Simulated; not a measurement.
Run report: BiPbBrO$_{2}$, single-point calculation

BiPbBrO$_{2}$ (5 atoms in the cell), computed with DFT, PBE, plane waves, PAW, no spin polarisation.

The structure derives from a Materials Project entry. The geometry comes from this level: r2scan-rvv10. Figures and captions count atoms from 1; the log counts them from 0 in places.

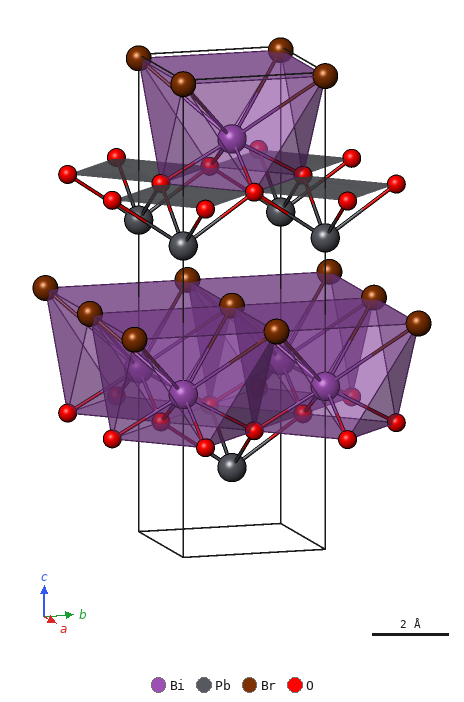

Figure 1. The input geometry (polyhedral view of the cell 2 times as large as that of the calculation, set on its symmetry axes, seen slightly off an axis; polyhedra are completed across the faces of the cell).

## Key numbers

```tsv
quantity	value
outcome	converged
space group (tolerance 0.01 Å)	I4mm (107)
electrons treated	48
free energy	−28221.9367 eV
Fermi energy	8.048 eV
gap on the k-point mesh	1.78 eV
pressure	3.96 GPa
largest force (length of the vector)	0.430 eV/Å
hardware	2 threads of Arm Neoverse V2, 24 GiB of memory available, shared host
wall time	16 s (CPU time 32 s)
peak memory	0.5 GiB
```

Spin–orbit coupling is left out, which matters for Bi and Pb.

## The input
```yaml
crystal:
  lattice:
    - [-1.9782097367, 1.9782097367, 6.4487535547]
    - [1.9782097367, -1.9782097367, 6.4487535547]
    - [1.9782097367, 1.9782097367, -6.4487535547]
  atoms:
    - { symbol: Bi, position: [0.3414704061, 0.3414704061, 0.0] }
    - { symbol: Pb, position: [0.6527486255, 0.6527486255, 0.0] }
    - { symbol: Br, position: [0.991876531, 0.991876531, 0.0] }
    - { symbol: O, position: [0.7569517187, 0.2569517187, 0.5] }
    - { symbol: O, position: [0.2569517187, 0.7569517187, 0.5] }
kpoints:
  mp_grid: { grid: [10, 10, 10] }
  band_path:
    path:
      - [0.0, 0.0, 0.0]
      - [0.0, 0.0, 0.5]
      - [0.25, 0.25, 0.25]
      - [0.0, 0.5, 0.0]
      - [0.5, 0.5, -0.5]
      - [0.2735251888, 0.7264748112, -0.2735251888]
      - [-0.2735251888, 0.2735251888, 0.2735251888]
      - [-0.0470503777, 0.0470503777, 0.5]
      - [0.5, 0.5, -0.0470503777]
      - [0.307292, -0.3125, 0.3125]
    npoints: 1
hamiltonian:
  xc: pbe
scf:
  occupations: { method: fixed }
  n_extra_bands: 5
output:
  forces: true
  stress: true
  eigenvalues: true
```

Run as:
```bash
dft run input.yaml --threads 2 --pin off --max-ram 3686MiB --backend cpu --events-out ev --progress --plain --runs-dir out
```

## What the program printed
```
basis.fft_grid_basis auto: the FFT boxes are laid along the combinations [[1, 0, 1], [0, 1, 1], [0, 0, 1]] of the cell's own vectors, 3.956, 3.956 and 7.029 Å long. The dense box has 27×27×48 points. Along the cell's own vectors, as sized, it would have 48×48×48, 3.16 times as many. Of the 8 symmetry operations that the crystal satisfies within crystal.symmetry.tolerance (time reversal apart; of a slab, those that keep its plane) the dense box along the cell's own vectors carries 8, and the one as laid loses 6 of those. basis.fft_grid_basis: typed keeps the cell's own vectors: state it where this run's energies or levels are differenced outside the engine with another run's, or held beside a run that keeps those vectors.
scf.n_extra_bands = 5 over 24 filled bands (N_el = 48.0): the run solves 29 bands
Engine: dft, aarch64-unknown-linux-gnu
Pseudopotentials: kind: paw
Pseudopotential: Bi, paw, valence charge 15, recommended cutoff 420 eV (normal), Bi.paw
Pseudopotential: Pb, paw, valence charge 14, recommended cutoff 420 eV (normal), Pb.paw
Pseudopotential: Br, paw, valence charge 7, recommended cutoff 420 eV (normal), Br.paw
Pseudopotential: O, paw, valence charge 6, recommended cutoff 420 eV (normal), O.paw
Functional definition: PBE
  parameter kappa = 0.804
  parameter beta = 0.06672455060314922
  exchange = pbe_x(kappa = kappa, mu = beta*pi^2/3)
  correlation = pbe_c(beta = beta)
Crystal: 5 atoms, lattice volume = 100.944 Å³
Basis set: ecut = 420 eV, 1977 PW (Γ), FFT grids on a1+a3, a2+a3, a3, exchange–correlation on 54×54×96 points (8 copies of the dense FFT grid, shifted against one another)
Bands: 29, of which v1, the nominal top of the filled ones, is band 24 counted from 1 (23 counted from 0)
Symmetry: 8 space group operations
Space group: I4mm (ITA 107), of the structure as read, at distance tolerance 4.7e-5 Å
k-points: 102 of 1000 (time reversal used)
Non-local potential: Bi, projectors of the file, l = 0: 2, l = 1: 2, l = 2: 2, l = 3: 2
Non-local potential: Pb, projectors of the file, l = 0: 2, l = 1: 2, l = 2: 2, l = 3: 2
Non-local potential: Br, projectors of the file, l = 0: 2, l = 1: 2, l = 2: 2
Non-local potential: O, projectors of the file, l = 0: 2, l = 1: 2, l = 2: 1
PAW form: soft (Blöchl's): semilocal exchange-correlation on the pseudo side does not see the compensation charge
PAW one-centre angular grid: Bi, 590 points (default); XC on 64 Gauss nodes
PAW one-centre angular grid: Pb, 590 points (default); XC on 64 Gauss nodes
PAW one-centre angular grid: Br, 110 points (default); XC on 64 Gauss nodes
PAW one-centre angular grid: O, 110 points (default); XC on 64 Gauss nodes
Initial density: superposition of atomic densities (neutral atoms: chi_scale 0, normalization atom), corrected by the library's trained network
Initial wavefunctions: pseudopotential atomic-orbital guess
Functional: x = pbe(κ = 0.804, μ = 0.2195149727645171), c = pbe(β = 0.06672455060314922)
SCF iter   1: F=—  HF=-28221.936185 eV  |F-HF|=—  |Δ(HF+E_count)|=         —  Δρ=1.39e-3  dr2=1.25e-3  ethr=1.77e-3  ⟨swp⟩=5.1  Hψ=11680  notcnv=0  defer=296
preconditioner: auto → Resta (q_TF=auto, 2.410 Å⁻¹)  ε∞=3.5  [insulator: Δε(μ)=1.784 eV  Ē_g=16.135 eV  n_scr=24 (ndim 8)  ℏωp=25.6 eV  f_vac=0.003  ε∞_Penn≈3.5]
SCF iter   2: F=—  HF=-28221.936393 eV  |F-HF|=—  |Δ(HF+E_count)|=   2.08e-4  Δρ=7.23e-4  dr2=2.76e-4  ethr=2.61e-6  ⟨swp⟩=3.0  Hψ=7583  notcnv=0  defer=306
SCF iter   3: F=—  HF=-28221.936662 eV  |F-HF|=—  |Δ(HF+E_count)|=   2.69e-4  Δρ=1.55e-4  dr2=1.75e-5  ethr=5.76e-7  ⟨swp⟩=2.0  Hψ=5329  notcnv=0  defer=306
SCF iter   4: F=—  HF=-28221.936668 eV  |F-HF|=—  |Δ(HF+E_count)|=   5.35e-6  Δρ=6.75e-5  dr2=5.48e-6  ethr=3.64e-8  ⟨swp⟩=2.3  Hψ=5253  notcnv=0  defer=280
SCF iter   5: F=—  HF=-28221.936669 eV  |F-HF|=—  |Δ(HF+E_count)|=   1.57e-6  Δρ=5.79e-5  dr2=3.35e-6  ethr=1.14e-8  ⟨swp⟩=2.1  Hψ=4801  notcnv=0  defer=280
SCF iter   6: F=—  HF=-28221.936669 eV  |F-HF|=—  |Δ(HF+E_count)|=   3.47e-7  Δρ=1.55e-5  dr2=2.73e-7  ethr=6.98e-9  ⟨swp⟩=2.0  Hψ=3763  notcnv=0  defer=280
SCF iter   7: F=-28221.936669 eV  HF=-28221.936669 eV  |F-HF|=5.96e-9  |Δ(HF+E_count)|=   5.12e-8  Δρ=4.03e-6  dr2=1.69e-8  ethr=2.08e-10  ⟨swp⟩=11.5  Hψ=17404  notcnv=0
SCF 1 converged in 7 iterations: F = -28221.936669 eV  dr2 = 1.69e-8
  greatest PAW one-centre occupation: 0.991 electrons in one spin orbital (limit 2), on the Bi atom at site 0 (counted from 0), in its partial waves of l = 2
NSCF: frozen V_eff on 10 k-points
SCF converged after 7 iterations
Free energy (F): -28221.936669 eV
Harris-Foulkes:  -28221.936669 eV  (|F-HF|=5.96e-9)
Internal energy: -28221.936669 eV  (E = F + TS)
E sigma→0 (E₀):  -28221.936669 eV
Fermi energy:    8.048219 eV
--- Per-component energies (eV) ---
  E_band       = -155.206403
  E_kinetic    = 1073.680209
  E_local      = -3984.345958  (includes V_loc(G=0)·N_el)
  E_nonlocal   = 1081.649228
  E_hartree    = 1473.135611
  E_xc         = -785.953928
  E_vxc        = -570.636545  (∫ρ·V_xc dr)
  E_paw        = -23630.244231  (= ΣΔE_a)
  E_vpaw       = -701.827107  (= ΣTr[D̂ρ^β])
  E_aug_tail   = 0.004488  (compensation charges beyond the density's cutoff)
  E_ewald      = -3449.862089
  E_smearing   = -0.000000  (= −TS)
  E_closure    = -0.000000  (closes the sum)
  Σ components = -28221.936669   (vs F -28221.936669, Δ=0.00e0)
--- Forces (eV/Å), atoms counted from 1 ---
  atom   1  Bi     0.00000000     0.00000000     0.42977749
  atom   2  Pb    -0.00000000     0.00000000    -0.31479331
  atom   3  Br     0.00000000     0.00000000     0.00615377
  atom   4  O     -0.00000000    -0.00000000    -0.06055158
  atom   5  O      0.00000000     0.00000000    -0.06055158
  max |Σ_I F_I| component: 3.48e-5 eV/Å
--- Stress (GPa, compression-positive) ---
        4.122502       0.000000      -0.000000
        0.000000       4.122502      -0.000000
       -0.000000       0.000000       3.636269
  P = ⅓ Tr σ = 3.9604 GPa (39.604 kbar)
--- Band table (eV; the first three rows and the last of 102) ---
  k-point 0: bands = ["-14.2751", "-14.1320", "-14.1157", "-14.1157", "-14.0395", "-10.3204", "-8.6198", "-7.2143", "-7.2143", "-7.2043", "-7.1773", "-6.6573", "-5.7653", "-0.9035", "2.1857", "3.6404", "3.6404", "6.2639", "6.4090", "6.4718", "6.4718", "6.8171", "6.8171", "7.7751", "9.8261", "12.9277", "13.5984", "13.5984", "14.7945"]
  k-point 1: bands = ["-14.2641", "-14.1392", "-14.1161", "-14.1154", "-14.0422", "-10.2225", "-8.6686", "-7.2228", "-7.2043", "-7.1925", "-7.1833", "-6.6685", "-5.7162", "-0.9562", "1.9462", "3.4725", "3.8766", "5.9251", "6.1201", "6.4201", "6.7185", "6.7831", "6.8110", "7.8716", "10.4235", "12.6922", "13.1002", "13.6515", "14.2617"]
  k-point 2: bands = ["-14.2390", "-14.1617", "-14.1125", "-14.1097", "-14.0495", "-9.9560", "-8.8027", "-7.2302", "-7.2022", "-7.1858", "-7.1382", "-6.7003", "-5.5973", "-1.1914", "1.5306", "3.2139", "4.4731", "5.1865", "5.3356", "6.6086", "6.6218", "6.9009", "7.2817", "7.8184", "10.9650", "12.2104", "13.0022", "13.4618", "14.0955"]
  k-point 101: bands = ["-14.2751", "-14.1321", "-14.1157", "-14.1157", "-14.0395", "-10.3118", "-8.6197", "-7.2138", "-7.2138", "-7.2014", "-7.1773", "-6.6573", "-5.8244", "-0.7304", "2.0040", "3.5833", "3.5833", "6.4143", "6.5610", "6.5610", "6.5874", "6.9013", "6.9013", "7.5168", "10.0489", "12.5419", "12.8239", "12.8239", "14.9268"]
```

## File bands.tsv
```
# k_distance	band_0	band_1	band_2	band_3	band_4	band_5	band_6	band_7	band_8	band_9	band_10	band_11	band_12	band_13	band_14	band_15	band_16	band_17	band_18	band_19	band_20	band_21	band_22	band_23	band_24	band_25	band_26	band_27	band_28
# fermi_ev = 8.048219
# lock_threshold_ev = 1e-6
# [0, 0, 0] at k_distance = 0.000000
# [0, 0, 0.5] at k_distance = 1.122955
# [0.25, 0.25, 0.25] at k_distance = 1.366537
# [0, 0.5, 0] at k_distance = 2.160586
# [0.5, 0.5, -0.5] at k_distance = 2.991156
# [0.2735251888, 0.7264748112, -0.2735251888] at k_distance = 3.710485
# [-0.2735251888, 0.2735251888, 0.2735251888] at k_distance = 4.220054
# [-0.0470503777, 0.0470503777, 0.5] at k_distance = 4.939383
# [0.5, 0.5, -0.0470503777] at k_distance = 5.448951
# [0.307292, -0.3125, 0.3125] at k_distance = 6.358591
# levels_relative_to = fermi_ev
# free_energy_ev = -28221.936669
# largest_residual_norms_ev = 3.890e-4 3.531e-4 3.101e-4 3.416e-4 3.050e-4 1.185e-3 9.667e-4 6.046e-4 5.727e-4 6.809e-4 7.292e-4 8.021e-4 6.332e-4 1.404e-3 1.852e-3 1.340e-3 2.642e-3 1.391e-3 1.804e-3 6.929e-4 1.897e-3 2.051e-3 2.097e-3 2.319e-3 2.015e-3 1.970e-3 1.638e-3 1.663e-3 2.697e-3
0.000000	-22.323325	-22.180181	-22.163908	-22.163908	-22.087724	-18.368651	-16.667975	-15.262512	-15.262512	-15.252506	-15.225489	-14.705553	-13.813502	-8.951742	-5.862554	-4.407867	-4.407867	-1.784367	-1.639193	-1.576449	-1.576449	-1.231124	-1.231124	-0.273072	1.777881	4.879480	5.550180	5.550180	6.746281
1.122955	-22.263800	-22.263743	-22.140161	-22.118739	-22.101213	-17.226282	-17.224269	-15.314380	-15.208571	-15.195866	-14.866751	-14.861910	-13.409227	-10.420105	-7.362823	-4.097341	-3.631432	-2.928304	-2.757551	-2.078668	-1.913845	-1.247657	-1.161467	-0.593833	2.529482	4.215626	4.871715	4.964869	6.649663
1.366537	-22.263778	-22.263778	-22.140164	-22.118752	-22.101225	-17.225279	-17.225279	-15.314379	-15.208581	-15.195881	-14.864334	-14.864334	-13.409234	-10.420178	-7.362360	-3.917261	-3.917261	-2.984265	-2.297961	-2.297961	-1.894586	-1.388048	-1.161744	-0.594026	3.157302	3.157302	4.890594	6.025201	6.025201
2.160586	-22.268169	-22.244295	-22.161704	-22.137370	-22.101731	-17.550185	-17.225775	-15.256110	-15.255302	-15.234194	-15.072663	-14.941977	-13.558344	-9.279768	-6.798233	-3.949930	-3.596261	-3.485308	-2.917423	-2.463288	-1.391491	-1.070466	-0.967760	-0.099597	3.576957	4.715798	5.360007	5.500105	6.037164
2.991156	-22.323363	-22.180289	-22.163963	-22.163963	-22.087717	-18.360027	-16.667931	-15.262015	-15.262015	-15.249611	-15.225492	-14.705518	-13.872631	-8.778585	-6.044176	-4.464919	-4.464919	-1.633919	-1.487180	-1.487180	-1.460858	-1.146875	-1.146875	-0.531402	2.000681	4.493692	4.775694	4.775694	6.878578
3.710485	-22.269709	-22.242287	-22.161766	-22.138262	-22.101430	-17.596745	-17.184143	-15.256053	-15.254833	-15.234021	-15.084330	-14.927270	-13.570691	-9.286073	-6.740940	-3.825952	-3.632763	-3.590334	-2.838602	-2.428504	-1.672279	-0.973555	-0.963990	-0.038218	3.663570	4.677438	5.426641	5.457228	6.116619
4.220054	-22.269709	-22.242287	-22.161766	-22.138262	-22.101430	-17.596745	-17.184143	-15.256053	-15.254833	-15.234021	-15.084330	-14.927270	-13.570691	-9.286073	-6.740940	-3.825952	-3.632763	-3.590334	-2.838602	-2.428504	-1.672279	-0.973555	-0.963990	-0.038218	3.663570	4.677438	5.426641	5.457228	6.116619
4.939383	-22.263689	-22.262129	-22.140740	-22.118000	-22.104265	-17.254006	-17.211582	-15.311890	-15.213182	-15.196947	-14.878304	-14.861501	-13.416913	-10.371185	-7.334434	-4.207693	-3.604772	-2.769889	-2.741502	-2.038283	-1.907372	-1.337527	-1.215341	-0.637712	2.672017	4.292876	4.831568	4.970750	6.567170
5.448951	-22.263689	-22.262129	-22.140740	-22.118000	-22.104265	-17.254006	-17.211582	-15.311890	-15.213182	-15.196947	-14.878304	-14.861501	-13.416913	-10.371185	-7.334434	-4.207693	-3.604772	-2.769889	-2.741502	-2.038283	-1.907372	-1.337527	-1.215341	-0.637712	2.672017	4.292876	4.831568	4.970750	6.567170
6.358591	-22.276447	-22.233194	-22.162025	-22.142800	-22.099828	-17.759840	-17.049662	-15.256673	-15.251494	-15.235823	-15.132432	-14.868345	-13.612845	-9.258499	-6.594968	-3.948598	-3.784468	-3.298659	-2.798251	-2.267807	-1.817354	-0.980960	-0.956926	0.003341	3.890488	4.352051	5.361022	5.494802	6.210406
```

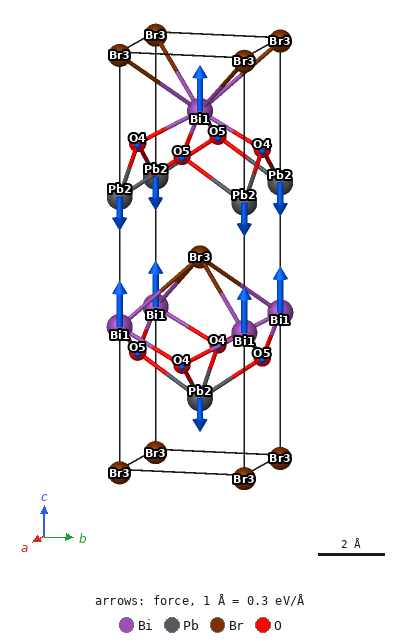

Figure 2. Forces on the atoms as blue arrows (ball-and-stick view of the cell 2 times as large as that of the calculation, set on its symmetry axes, seen slightly off an axis; atoms are numbered from 1 in the order of the input); the smallest are left out. The largest act on Bi1 (0.43 eV/Å); Pb2 (0.31 eV/Å). The geometry is not a stationary point of this energy.
